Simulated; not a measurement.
**MgO (Fm-3m): Li_Mg-Sb_O, q = +1**

How does the lattice of MgO (Fm-3m) respond to Li_Mg-Sb_O at charge +1, and which states lie at the filling edge? The model is a cell of 54 host atoms with 1 Mg and 1 O taken out and 1 Li and 1 Sb put in.

Main program and level: unnamed code; plane-wave PAW DFT, r2SCAN; relaxation and single points of a defect supercell at fixed charge in a uniform background.

**1. The starting structure**

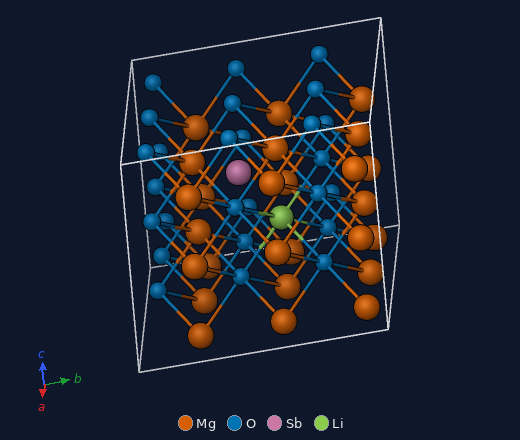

The cell as given, slightly off an axis (magnesium orange, oxygen blue, antimony pink, lithium green).

The cell holds 54 atoms: 26 Mg, 26 O, 1 Sb and 1 Li. Its edges and angles: a = 8.925 Å, b = 8.925 Å, c = 8.925 Å, α = 60.0°, β = 60.0°, γ = 60.0°. It derives from MgO (space group Fm-3m). Nearest the centre at fractional (0.583, 0.583, 0.417): Sb28 at 1.05 Å, Li51 at 1.05 Å, Mg45 at 2.35 Å, Mg33 at 2.35 Å, O32 at 2.35 Å, Mg47 at 2.35 Å, Mg35 at 2.35 Å, O44 at 2.35 Å. The cell carries charge +1.

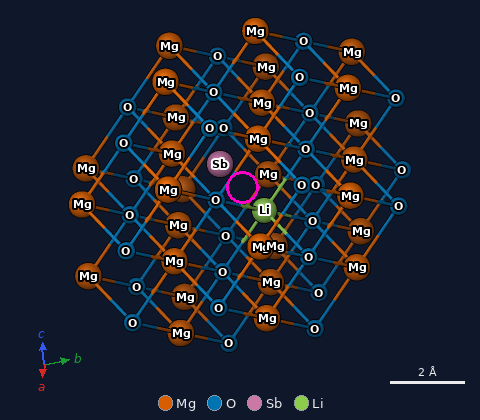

The atoms within 5 Å of the centre. A ring marks the centre wherever it is empty.

Coordinates:

```xyz
54
Lattice="0.0000 6.3112 6.3112 6.3112 0.0000 6.3112 6.3112 6.3112 0.0000" Properties=species:S:1:pos:R:3 pbc="T T T"
Mg    0.0000    0.0000    0.0000
O     2.1037    2.1037    2.1037
Mg    2.1037    2.1037    0.0000
O     4.2075    4.2075    2.1037
Mg    4.2075    4.2075    0.0000
O     6.3112    6.3112    2.1037
Mg    2.1037    0.0000    2.1037
O     4.2075    2.1037    4.2075
Mg    4.2075    2.1037    2.1037
O     6.3112    4.2075    4.2075
Mg    6.3112    4.2075    2.1037
O     8.4150    6.3112    4.2075
Mg    4.2075    0.0000    4.2075
O     6.3112    2.1037    6.3112
Mg    6.3112    2.1037    4.2075
O     8.4150    4.2075    6.3112
Mg    8.4150    4.2075    4.2075
O    10.5187    6.3112    6.3112
Mg    0.0000    2.1037    2.1037
O     2.1037    4.2075    4.2075
Mg    2.1037    4.2075    2.1037
O     4.2075    6.3112    4.2075
Mg    4.2075    6.3112    2.1037
O     6.3112    8.4150    4.2075
Mg    2.1037    2.1037    4.2075
O     4.2075    4.2075    6.3112
Mg    4.2075    4.2075    4.2075
Sb    6.3112    6.3112    6.3112
Mg    6.3112    6.3112    4.2075
O     8.4150    8.4150    6.3112
Mg    4.2075    2.1037    6.3112
O     6.3112    4.2075    8.4150
Mg    6.3112    4.2075    6.3112
O     8.4150    6.3112    8.4150
Mg    8.4150    6.3112    6.3112
O    10.5187    8.4150    8.4150
Mg    0.0000    4.2075    4.2075
O     2.1037    6.3112    6.3112
Mg    2.1037    6.3112    4.2075
O     4.2075    8.4150    6.3112
Mg    4.2075    8.4150    4.2075
O     6.3112   10.5187    6.3112
Mg    2.1037    4.2075    6.3112
O     4.2075    6.3112    8.4150
Mg    4.2075    6.3112    6.3112
O     6.3112    8.4150    8.4150
Mg    6.3112    8.4150    6.3112
O     8.4150   10.5187    8.4150
Mg    4.2075    4.2075    8.4150
O     6.3112    6.3112   10.5187
Li    6.3112    6.3112    8.4150
O     8.4150    8.4150   10.5187
Mg    8.4150    8.4150    8.4150
O    10.5187   10.5187   10.5187
```

Known beforehand: the electronic dielectric constant, 3.24, and the static one, 10.37, from a response run on this crystal (DFPT, PBEsol) at that run's own cell.

The cell's shortest repeat is 8.9 Å.

The run is spin-polarised, with the moment locked to 1 μB.

**2. Relaxing the atoms, r2SCAN**

Each atom starts 0.05 Å or so off its site in a random direction: a symmetric start keeps its symmetry, and would miss off-centre moves and Jahn–Teller distortions. Forces are taken at one point at (¼, ¼, ¼). The cell holds 1 electron fewer than the neutral one, with a uniform background that keeps it neutral on the whole. The electron count is odd, so at least one spin is unpaired; this run locks the moment at 1 μB.

Contents of qp1_M1.relax/input.yaml:

```yaml
crystal:
  lattice:
    - [0.0, 2.10374764, 2.10374764]
    - [2.10374764, 0.0, 2.10374764]
    - [2.10374764, 2.10374764, 0.0]
  atoms:
    - { symbol: Mg, position: [0.0, 0.0, 0.0] }
    - { symbol: O, position: [0.5, 0.5, 0.5] }
  supercell: [3, 3, 3]
  defects:
    - { substitution: { at: 50, symbol: Li } }
    - { substitution: { at: 27, symbol: Sb } }
total_charge: 1
basis:
  ecutwfc: 500
  xc_grid: 2
hamiltonian:
  xc: r2scan
  pseudopotentials: { kind: paw, paw: { folder: soft_1 } }
kpoints:
  mp_grid: { grid: [1, 1, 1], shift: [0.25, 0.25, 0.25] }
magnetization:
  spin_polarized: true
  initial_magnetization: 1
  spin_locking: { lock_magnetization: hard }
scf:
  occupations: { method: fixed }
  max_iter: 100
output:
  forces: true
  charged_corrections:
    epsilon: 3.24
    static_epsilon: 10.37
    defect_position: [0.583333, 0.583333, 0.416667]
relax:
  f_tol: 0.02
  max_steps: 80
  random_displacement: { amplitude: 0.05, seed: 2256 }
checkpoint:
  write: "../qp1_M1.relax.run"
  compress: false
  write_wavefunctions: true
  write_every: 100000
```

On the command line:

```
$ dft run input.yaml --threads 4 --pin off --max-ram 7536MiB --backend cpu --events-out ev --progress --plain --runs-dir out
```

Numbers of over 12 decimals in the logs are rounded to 6 here.

Log:

```text
[... repeated set-up lines and file paths are left out, and long positions are rounded to six places ...]
Warning: This run holds its total moment fixed (magnetization.spin_locking.lock_magnetization: hard) and mixes its density by anderson or broyden (scf.mixing.algorithm, typed or taken by auto). [...]
Engine: dft, x86_64-unknown-linux-gnu
Pseudopotentials: kind: paw
Pseudopotential: Mg, paw, valence charge 10, recommended cutoff 500 eV (meta_gga), soft_1/Mg.paw
Pseudopotential: O, paw, valence charge 6, recommended cutoff 500 eV (meta_gga), soft_1/O.paw
Pseudopotential: Sb, paw, valence charge 15, recommended cutoff 500 eV (meta_gga), soft_1/Sb.paw
Pseudopotential: Li, paw, valence charge 3, recommended cutoff 500 eV (meta_gga), soft_1/Li.paw
Functional definition: r2SCAN
  parameter k0 = 0.174
  parameter k1 = 0.065
  parameter a1 = 4.9479
  exchange = r2scan_x(k0 = k0, k1 = k1, a1 = a1)
  correlation = r2scan_c
Crystal: 54 atoms, lattice volume = 502.776 Å³
Basis set: ecut = 500 eV, 12675 PW (Γ), exchange–correlation on 144×144×144 points (8 copies of the dense FFT grid, shifted against one another)
Bands: 271, of which v1, the nominal top of the filled ones, is band 217 counted from 1 (216 counted from 0)
Symmetry: 1 space group operations
k-points: 1
Non-local potential: Mg, projectors of the file, l = 0: 3, l = 1: 2, l = 2: 1
Non-local potential: O, projectors of the file, l = 0: 2, l = 1: 2, l = 2: 1
Non-local potential: Sb, projectors of the file, l = 0: 2, l = 1: 2, l = 2: 2, l = 3: 1
Non-local potential: Li, projectors of the file, l = 0: 3, l = 1: 2, l = 2: 1
PAW form: soft (Blöchl's): semilocal exchange-correlation on the pseudo side does not see the compensation charge
PAW frozen core: Mg, regenerated for the run's functional (the file was generated under x = pbe(κ = 0.804, μ = 0.219515), c = pbe(β = 0.066725))
PAW frozen core: O, regenerated for the run's functional (the file was generated under x = pbe(κ = 0.804, μ = 0.219515), c = pbe(β = 0.066725))
PAW frozen core: Sb, regenerated for the run's functional (the file was generated under x = pbe(κ = 0.804, μ = 0.219515), c = pbe(β = 0.066725))
PAW one-centre angular grid: Mg, 302 points (default); XC on 224 Gauss nodes
PAW one-centre angular grid: O, 302 points (default); XC on 160 Gauss nodes
PAW one-centre angular grid: Sb, 590 points (default); XC on 160 Gauss nodes
PAW one-centre angular grid: Li, 302 points (default); XC on 295 of its mesh's 2161 points in the sphere
Initial density: superposition of atomic densities (chi_scale 0.1, normalization cell, long waves kept (reshape's long-wave potential 0.31 eV rms))
Starting moments: Σ|m| = 1 μB on 54 of 54 sites
Initial wavefunctions: pseudopotential atomic-orbital guess
Functional: x = r2scan, c = r2scan; τ floored in thin density (d = 2e-4 eV/Å³)
SCF iter   1: F=—  HF=-71641.264341 eV  |F-HF|=—  |Δ(HF+E_count)|=         —  Δρ=4.48e-2 (↑4.11e-2 ↓4.48e-2)  dr2=2.39e1  dr2_τ=3.95e-1  dr2_m=7.48e-2  M=1.000 μB ∫|m|=1.043 μB  β_m=1.20  ethr=3.10e-3  ⟨swp⟩=4.0  Hψ=1574  notcnv=0  defer=104
preconditioner: auto → Resta (q_TF=auto, 2.661 Å⁻¹)  ε∞=3.1  [insulator: Δε(μ)=0.146 eV  Ē_g=16.615 eV  n_scr=168 (ndim 8)  ℏωp=24.2 eV  f_vac=0.000  ε∞_Penn≈3.1]
spin=Collinear: Resta preconditioning applied to the charge; magnetization (m = ρ↑ − ρ↓) channel mixes plain (no charge-response kernel on spin).
SCF iter   2: F=—  HF=-71645.627419 eV  |F-HF|=—  |Δ(HF+E_count)|=    4.36e0  Δρ=2.98e-2 (↑2.98e-2 ↓2.93e-2)  dr2=1.08e1  dr2_τ=9.40e-2  dr2_m=2.76e-2  M=1.000 μB ∫|m|=1.202 μB  β_m=1.20  ethr=3.10e-3  ⟨swp⟩=3.0  Hψ=1020  notcnv=0  defer=103  κ⁻¹=1.0e0(r=1)
SCF iter   3: F=—  HF=-71648.351825 eV  |F-HF|=—  |Δ(HF+E_count)|=    2.72e0  Δρ=1.67e-2 (↑1.57e-2 ↓1.67e-2)  dr2=3.56e0  dr2_τ=5.42e-2  dr2_m=1.18e-2  M=1.000 μB ∫|m|=1.266 μB  β_m=1.20  ethr=2.49e-3  ⟨swp⟩=2.5  Hψ=814  notcnv=0  defer=105  κ⁻¹=4.6e-1(r=2)
SCF iter   4: F=—  HF=-71650.172278 eV  |F-HF|=—  |Δ(HF+E_count)|=    1.82e0  Δρ=7.81e-3 (↑7.81e-3 ↓7.43e-3)  dr2=6.62e-1  dr2_τ=1.57e-2  dr2_m=7.51e-2  M=1.000 μB ∫|m|=1.987 μB  β_m=1.20  ethr=8.22e-4  ⟨swp⟩=2.0  Hψ=895  notcnv=0  defer=103  κ⁻¹=9.7e-2(r=3)
SCF iter   5: F=—  HF=-71650.656677 eV  |F-HF|=—  |Δ(HF+E_count)|=   4.84e-1  Δρ=4.70e-3 (↑4.70e-3 ↓4.41e-3)  dr2=3.68e-1  dr2_τ=3.90e-3  dr2_m=2.36e-3  M=1.000 μB ∫|m|=2.257 μB  β_m=1.20  ethr=1.53e-4  ⟨swp⟩=3.5  Hψ=908  notcnv=0  defer=105  κ⁻¹=1.9e-2(r=4)
SCF iter   6: F=—  HF=-71650.750372 eV  |F-HF|=—  |Δ(HF+E_count)|=   9.37e-2  Δρ=2.61e-3 (↑2.60e-3 ↓2.61e-3)  dr2=8.91e-2  dr2_τ=1.64e-3  dr2_m=1.13e-3  M=1.000 μB ∫|m|=2.281 μB  β_m=1.20  ethr=8.50e-5  ⟨swp⟩=3.0  Hψ=709  notcnv=0  defer=105  κ⁻¹=9.1e-3(r=5)
SCF iter   7: F=—  HF=-71650.803176 eV  |F-HF|=—  |Δ(HF+E_count)|=   5.28e-2  Δρ=1.36e-3 (↑1.32e-3 ↓1.36e-3)  dr2=1.87e-2  dr2_τ=3.22e-4  dr2_m=3.09e-4  M=1.000 μB ∫|m|=2.273 μB  β_m=1.20  ethr=2.06e-5  ⟨swp⟩=3.0  Hψ=725  notcnv=0  defer=105  κ⁻¹=1.6e-3(r=6)
SCF iter   8: F=—  HF=-71650.815831 eV  |F-HF|=—  |Δ(HF+E_count)|=   1.27e-2  Δρ=6.61e-4 (↑6.61e-4 ↓6.08e-4)  dr2=3.68e-3  dr2_τ=5.41e-5  dr2_m=2.21e-4  M=1.000 μB ∫|m|=2.249 μB  β_m=1.20  ethr=4.32e-6  ⟨swp⟩=3.0  Hψ=837  notcnv=0  defer=105  κ⁻¹=2.6e-4(r=7)
SCF iter   9: F=—  HF=-71650.820007 eV  |F-HF|=—  |Δ(HF+E_count)|=   4.18e-3  Δρ=2.67e-4 (↑2.64e-4 ↓2.67e-4)  dr2=9.25e-4  dr2_τ=1.23e-5  dr2_m=1.29e-5  M=1.000 μB ∫|m|=2.263 μB  β_m=1.20  ethr=8.50e-7  ⟨swp⟩=2.5  Hψ=1034  notcnv=0  defer=105  κ⁻¹=4.9e-5(r=8)
SCF iter  10: F=—  HF=-71650.821093 eV  |F-HF|=—  |Δ(HF+E_count)|=   1.09e-3  Δρ=1.35e-4 (↑1.03e-4 ↓1.35e-4)  dr2=2.19e-4  dr2_τ=2.99e-6  dr2_m=6.20e-6  M=1.000 μB ∫|m|=2.270 μB  β_m=1.20  ethr=2.14e-7  ⟨swp⟩=3.0  Hψ=741  notcnv=0  defer=105  κ⁻¹=1.8e-5(r=8)
SCF iter  11: F=—  HF=-71650.821276 eV  |F-HF|=—  |Δ(HF+E_count)|=   1.83e-4  Δρ=6.25e-5 (↑6.25e-5 ↓4.53e-5)  dr2=5.25e-5  dr2_τ=5.21e-7  dr2_m=2.11e-6  M=1.000 μB ∫|m|=2.270 μB  β_m=1.20  ethr=5.05e-8  ⟨swp⟩=2.5  Hψ=962  notcnv=0  defer=105  κ⁻¹=6.7e-6(r=8)
SCF iter  12: F=—  HF=-71650.821297 eV  |F-HF|=—  |Δ(HF+E_count)|=   2.02e-5  Δρ=2.99e-5 (↑2.99e-5 ↓2.92e-5)  dr2=1.13e-5  dr2_τ=1.45e-7  dr2_m=1.08e-6  M=1.000 μB ∫|m|=2.272 μB  β_m=1.20  ethr=1.21e-8  ⟨swp⟩=3.0  Hψ=855  notcnv=0  defer=105  κ⁻¹=1.9e-5(r=8)
SCF iter  13: F=—  HF=-71650.821309 eV  |F-HF|=—  |Δ(HF+E_count)|=   1.22e-5  Δρ=2.03e-5 (↑1.59e-5 ↓2.03e-5)  dr2=3.18e-6  dr2_τ=5.48e-8  dr2_m=6.51e-7  M=1.000 μB ∫|m|=2.272 μB  β_m=1.20  ethr=2.31e-9  ⟨swp⟩=4.0  Hψ=1639  notcnv=0  κ⁻¹=8.1e-6(r=8)
[...]
relax step  10: F+E_penalty+E_count = -71660.73138940 eV  Δ(F+E_penalty+E_count) = -7.781e-2 eV  max|allowed force component| = 6.455e-1 eV/Å  Δτ_max = 0.1952 Å  (8 SCF iters, dr2 threshold 1.00e-4 eV, accepted)
relax step  11: F+E_penalty+E_count = -71660.82621836 eV  Δ(F+E_penalty+E_count) = -9.483e-2 eV  max|allowed force component| = 4.800e-1 eV/Å  Δτ_max = 0.0811 Å  (7 SCF iters, dr2 threshold 1.00e-4 eV, accepted)
relax step  12: F+E_penalty+E_count = -71660.86675324 eV  Δ(F+E_penalty+E_count) = -4.053e-2 eV  max|allowed force component| = 2.908e-1 eV/Å  Δτ_max = 0.1042 Å  (8 SCF iters, dr2 threshold 1.00e-4 eV, accepted)
relax step  13: F+E_penalty+E_count = -71660.88076137 eV  Δ(F+E_penalty+E_count) = -1.401e-2 eV  max|allowed force component| = 1.136e-1 eV/Å  Δτ_max = 0.0256 Å  (6 SCF iters, dr2 threshold 3.10e-5 eV, accepted)
relax step  14: F+E_penalty+E_count = -71660.88462074 eV  Δ(F+E_penalty+E_count) = -3.859e-3 eV  max|allowed force component| = 6.951e-2 eV/Å  Δτ_max = 0.0158 Å  (8 SCF iters, dr2 threshold 1.97e-6 eV, accepted)
relax step  15: F+E_penalty+E_count = -71660.88552553 eV  Δ(F+E_penalty+E_count) = -9.048e-4 eV  max|allowed force component| = 1.609e-2 eV/Å  Δτ_max = 0.0088 Å  (8 SCF iters, dr2 threshold 7.38e-7 eV, accepted)
iter 1 solved again at ethr=9.31e-12 eV; its pass at ethr=3.10e-3 eV (dr2=4.03e-8 eV) is discarded
SCF iter   1: F=—  HF=-71660.885526 eV  |F-HF|=—  |Δ(HF+E_count)|=         —  Δρ=1.93e-6 (↑1.77e-6 ↓1.93e-6)  dr2=4.03e-8  dr2_τ=6.53e-10  dr2_m=3.49e-10  M=1.000 μB ∫|m|=1.188 μB  β_m=1.20  ethr=9.31e-12  ⟨swp⟩=1.0  Hψ=1324  notcnv=0  defer=101
SCF iter   2: F=-71660.885526 eV  HF=-71660.885526 eV  |F-HF|=1.17e-8  |Δ(HF+E_count)|=   1.19e-8  Δρ=1.37e-6 (↑1.37e-6 ↓1.33e-6)  dr2=2.24e-8  dr2_τ=3.45e-10  dr2_m=2.65e-11  M=1.000 μB ∫|m|=1.188 μB  ethr=9.31e-12  ⟨swp⟩=3.0  Hψ=1206  notcnv=0
SCF 16 converged in 2 iterations: F = -71660.885526 eV  dr2 = 2.24e-8
relax step  16: F+E_penalty+E_count = -71660.88552554 eV  Δ(F+E_penalty+E_count) = -4.962e-9 eV  max|allowed force component| = 1.607e-2 eV/Å  Δτ_max = 0.0000 Å  (2 SCF iters, accepted)
NSCF: frozen V_eff on 1 k-points
the band table was solved once a step of the walk had ended and its energy, with any forces and stress, was formed, with the checks that follow a solve (2298 applications of the Hamiltonian). They found nothing against the state; [...]
iter 1 solved again at ethr=5.17e-12 eV; its pass at ethr=3.10e-3 eV (dr2=2.24e-8 eV) is discarded
SCF iter   1: F=—  HF=-71660.885526 eV  |F-HF|=—  |Δ(HF+E_count)|=         —  Δρ=1.37e-6 (↑1.37e-6 ↓1.33e-6)  dr2=2.24e-8  dr2_τ=3.44e-10  dr2_m=2.66e-11  M=1.000 μB ∫|m|=1.188 μB  β_m=1.20  ethr=5.17e-12  ⟨swp⟩=1.0  Hψ=1506  notcnv=0
SCF iter   2: F=-71660.885526 eV  HF=-71660.885526 eV  |F-HF|=7.39e-9  |Δ(HF+E_count)|=   6.48e-9  Δρ=1.01e-6 (↑1.00e-6 ↓1.01e-6)  dr2=1.28e-8  dr2_τ=1.94e-10  dr2_m=4.89e-12  M=1.000 μB ∫|m|=1.188 μB  ethr=5.17e-12  ⟨swp⟩=3.0  Hψ=1144  notcnv=0
SCF 17 converged in 2 iterations: F = -71660.885526 eV  dr2 = 1.28e-8
NSCF: frozen V_eff on 1 k-points
the band table was solved once a step of the walk had ended and its energy, with any forces and stress, was formed, with the checks that follow a solve (1588 applications of the Hamiltonian). They found nothing against the state; [...]
SCF converged after 2 iterations
Stability not checked: this state was not tested for a lower state beside it, because the mixer in use, unlike msr1, does not test its closes by its own steps (another_mixer; see scf.mixing.algorithm and scf.lower_state_search)
Magnetization: 1.0000 μB (217.0000 up, 216.0000 down)
Absolute magnetization: 1.1867 μB (∫|ρ↑−ρ↓|, with the PAW one-centre terms)
Spin contamination: 0.0068 ħ² per cell (⟨S²⟩ above its minimum at these occupations)
Per-site moments (μB) at R_I (Å): [(6.904381188697578e-6, 0.837309), (-0.000548414, 0.855586), (0.000141425, 0.854657), [... 51 left out ...]
Free energy (F): -71660.885526 eV
Harris-Foulkes:  -71660.885526 eV  (|F-HF|=7.39e-9)
Internal energy: -71660.885526 eV  (E = F + TS)
E sigma→0 (E₀):  -71660.885526 eV
Fermi energy:    10.876382 (↑ 10.876382, ↓ 10.680797) eV
--- Per-component energies (eV) ---
  E_band       = -8193.848341
  E_kinetic    = 6554.255235
  E_local      = -45437.584674  (includes V_loc(G=0)·N_el)
  E_nonlocal   = 6787.861721
  E_hartree    = 15266.213644
  E_xc         = -2665.798321
  E_vxc        = -3803.830437  (∫ρ·V_xc dr)
  E_paw        = -16790.464736  (= ΣΔE_a)
  E_vpaw       = -3068.641946  (= ΣTr[D̂ρ^β])
  E_aug_tail   = 0.006867  (compensation charges beyond the density's cutoff)
  E_vtau       = 241.657945  (kinetic-family band-sum trace: ∫τ·v_τ [+ j·A + Jᵃ·Aᵃ] dr)
  E_ewald      = -35374.369439
  E_core_change = -1.005822  (= ΣΔE_core)
  E_smearing   = -0.000000  (= −TS)
  E_closure    = -0.000000  (closes the sum)
  E_deformation_potential = 18.886256  (in the stress; not in F)
  Σ components = -71660.885526   (vs F -71660.885526, Δ=0.00e0)
--- Forces (eV/Å), atoms counted from 1 ---
  atom   1  Mg    -0.00150571    -0.00303974     0.00532404
  atom   2  O     -0.00199844     0.00775684    -0.00774406
  [... 25 atoms left out ...]
  atom  28  Sb     0.01382878     0.00506286     0.00542115
  [... 3 atoms left out ...]
  atom  32  O      0.00466081     0.00271712    -0.00265443
  atom  33  Mg    -0.01156925    -0.00265565    -0.00148210
  atom  34  O      0.00380769    -0.00193743    -0.00143852
  atom  35  Mg    -0.00298410    -0.00061655    -0.01593026
  [... 8 atoms left out ...]
  atom  44  O      0.00690684     0.00426176    -0.00774891
  atom  45  Mg    -0.00035645    -0.00321312     0.00152919
  atom  46  O     -0.00119865    -0.00310111    -0.00335968
  atom  47  Mg    -0.00132416    -0.00146740    -0.00969668
  [... 3 atoms left out ...]
  atom  51  Li    -0.01127182     0.00102470     0.01182999
  [... 3 atoms left out ...]
  max |Σ_I F_I| component: 7.35e-3 eV/Å
--- Charged-cell corrections in eV (Makov–Payne, q = +1.000 e, ε = 10.370) ---
  F (periodic)     = -71660.885526  (uncorrected; the corrections below are reported, never added to it)
  E_corr1          = +0.252188  (monopole, q²α_M/2εL)
  F Makov-Payne    = -71660.633338  (F + E_corr1; no measured alignment; for a localised charge, not one spread in a band: unchecked)
  no potential alignment in this run, which stands beside a crystal: run the host's input off dft write-host-input, and read the two finished runs by dft place-levels (neither reads a slab, a wire or a sheet, whose cell leaves a vacuum)
--- Band table (eV) ---
  k-point 0 ↑: bands = ["-67.1649", "-67.0333", "-67.0089", "-66.9555", [... 263 left out ...] "21.6348", "21.6589", "21.7724", "21.8177"]
  k-point 0 ↓: bands = ["-67.1655", "-67.0338", "-67.0079", "-66.9555", [... 263 left out ...] "21.6516", "21.6834", "21.7845", "21.8441"]
--- Relaxed structure (16 steps of the walk, 16 accepted, 0 SCFs on fresh bases) ---
  F+E_penalty+E_count = -71660.88552554 eV   max|allowed force component| = 1.607e-2 eV/Å
  atoms:
    - { symbol: Mg, position: [-0.002544, -0.003227, 0.001146] }
    - { symbol: O, position: [0.168288, 0.160891, 0.166624] }
    [... 25 atoms left out ...]
    - { symbol: Sb, position: [0.568358, 0.583630, 0.394989] }
    [... 3 atoms left out ...]
    - { symbol: O, position: [0.490253, 0.816677, 0.176236] }
    - { symbol: Mg, position: [0.295622, 0.672605, 0.324241] }
    - { symbol: O, position: [0.492019, 0.853512, 0.513014] }
    - { symbol: Mg, position: [0.313827, 0.681702, 0.683840] }
    [... 8 atoms left out ...]
    - { symbol: O, position: [0.843612, 0.486557, 0.149663] }
    - { symbol: Mg, position: [0.677074, 0.306032, 0.316702] }
    - { symbol: O, position: [0.850251, 0.491303, 0.515349] }
    - { symbol: Mg, position: [0.683151, 0.318442, 0.682256] }
    [... 3 atoms left out ...]
    - { symbol: Li, position: [0.719651, 0.717178, 0.389286] }
    [... 3 atoms left out ...]
```

Run time: 6.9 min. Hardware: 4 threads of Intel Xeon Platinum 8259CL at 2.50GHz (Skylake/Cascade Lake), shared host; peak memory 2.6 GiB.

(Continued in part 2 of 2.)

[Logs are printed without paths, hosts, clocks, repeated set-up lines and the standing remarks that a program may print on its own settings, such as how far it seeks lower states.]

[Hosts, paths, dates, database ids (printed as entryN), source tags and the programs' standing remarks are cut or masked in the printed files.]

[A defect's name tells the site on which it was built; relaxed atoms can leave that site.]

[For some hosts the program warned that the k-mesh of the response run may be too coarse for force constants and the static dielectric constant; such warnings are not shown here.]
